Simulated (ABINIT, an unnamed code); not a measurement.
KIO3 (R3), treated twice.

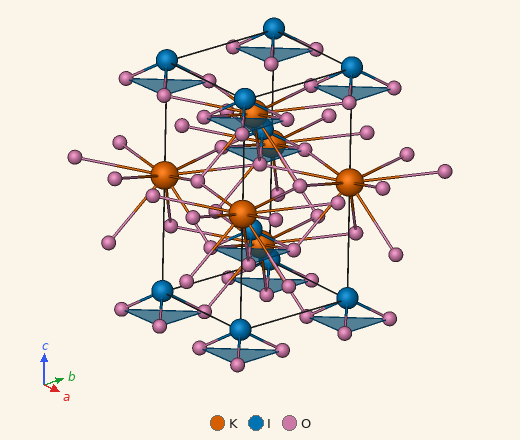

The structure (potassium orange, iodine blue, oxygen pink). Some periodic images of atoms are drawn too.

```yaml
crystal:
  lattice:
    - [3.15510, 1.82160, 2.67900]
    - [-3.15510, 1.82160, 2.67900]
    - [0.00000, -3.64319, 2.67900]
  atoms:
    - { symbol: K, position: [0.50579, 0.50579, 0.50579] }
    - { symbol: I, position: [0.00474, 0.00474, 0.00474] }
    - { symbol: O, position: [0.59998, 0.03538, 0.05734] }
    - { symbol: O, position: [0.03538, 0.05734, 0.59998] }
    - { symbol: O, position: [0.05734, 0.59998, 0.03538] }
```

The cell and positions are those that the Materials Project relaxed with its own functionals (PBE, PBE+U or r2SCAN), kept fixed. Spin-orbit coupling is left out unless a run names it.

The first (ABINIT, G0W0 on PBEsol, norm-conserving files, 2×2×2 mesh, 78 bands, screening to 114.3 eV, Godby-Needs plasmon pole) moved the gap on the mesh from 2.46 eV to 4.20 eV.

Question: What gap does the second give (ABINIT, one-shot COHSEX on PBEsol, norm-conserving files, 2×2×2 mesh, 78 bands, screening to 114.3 eV, static)?

4.98 eV, that is +0.79 eV from the first. The static limit lacks the factor Z and usually overshoots.

In the one-shot COHSEX run levels were corrected at 2 k points alone, so a gap called «on the mesh» is the least over those, and an edge elsewhere would be missed.

The 2×2×2 mesh is coarse for this cell, which bears on the long-range parts of exchange and screening.

Wall times in the study that this comes from, which may hold more runs than are used here (ABINIT, PBEsol, KIO3, 5 atoms, cutoff 36 Ha), all on 4 MPI ranks of Arm Neoverse V2, shared host:

| run | k-mesh | bands | screening cutoff | frequencies | wall time |
| --- | --- | --- | --- | --- | --- |
| SCF | 4×4×4 | – | – | – | 24 s |
| states at fixed density | 2×2×2 | 183 | – | – | 39 s |
| screening | 2×2×2 | 78 | 4.2 Ha | plasmon pole | 8.9 s |
| G0W0 self-energy | 2×2×2 | 78 | 4.2 Ha | plasmon pole | 4.9 s |
| one-shot COHSEX self-energy | 2×2×2 | 78 | 4.2 Ha | – | 2.9 s |

Each time is that of one step. Some steps read the files of earlier runs, which need not all be listed here.

[Paths, hosts, dates, memory and timing lines, banners, echoed tables and standing remarks are left out of the program output.]

[Logs are printed without paths, hosts, clocks, repeated set-up lines and the standing remarks that a program may print on its own settings, such as how far it seeks lower states.]

[Runs of the session that timed out or met a known fault of the program may be left out.]

[Hosts, paths, dates, database ids (printed as entryN), source tags and the programs' standing remarks are cut or masked in the printed files.]

[G0W0 gaps are taken among the corrected bands and points alone; a level outside them can change the order at an edge.]

[Where the unnamed code stands beside ABINIT at settings called matched, ABINIT's density can come from a denser mesh and the files from another edition; pairs whose starting gaps differed by over 0.03 eV were left out, so agreement reads better than it is.]
